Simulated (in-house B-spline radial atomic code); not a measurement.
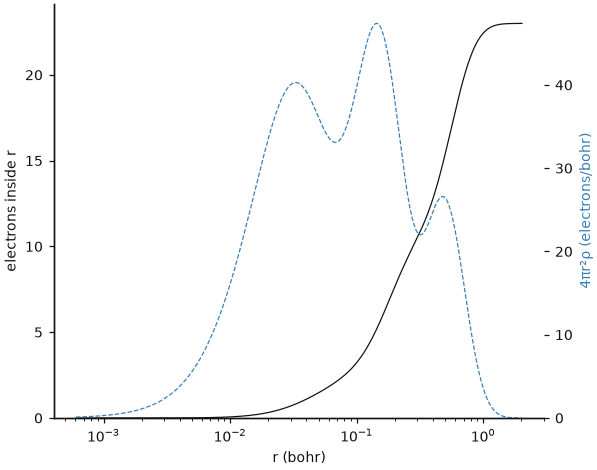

The arsenic ion As¹⁰⁺ in the configuration [Ar] 3d5 (high spin). Method: non-relativistic B3LYP, spin-polarised, spherical density, exact exchange averaged over the configuration, point nucleus, basis-set limit; computed with an in-house B-spline radial code.

The plot shows the number of electrons inside radius r (solid) and the radial density 4πr²ρ (dashed).

Describe it and give its main numbers.

Answer. The count levels off at 23 electrons. Half of them lie within 0.346 bohr, 90 % within 0.762 bohr and 99 % within 1.14 bohr. The radial density has minima at 0.068 and 0.32 bohr, where the count stands at 2.1 and 10.9; these part the shells that the density resolves.

The run behind this took 0.32 s of wall time on one thread (processor not recorded).
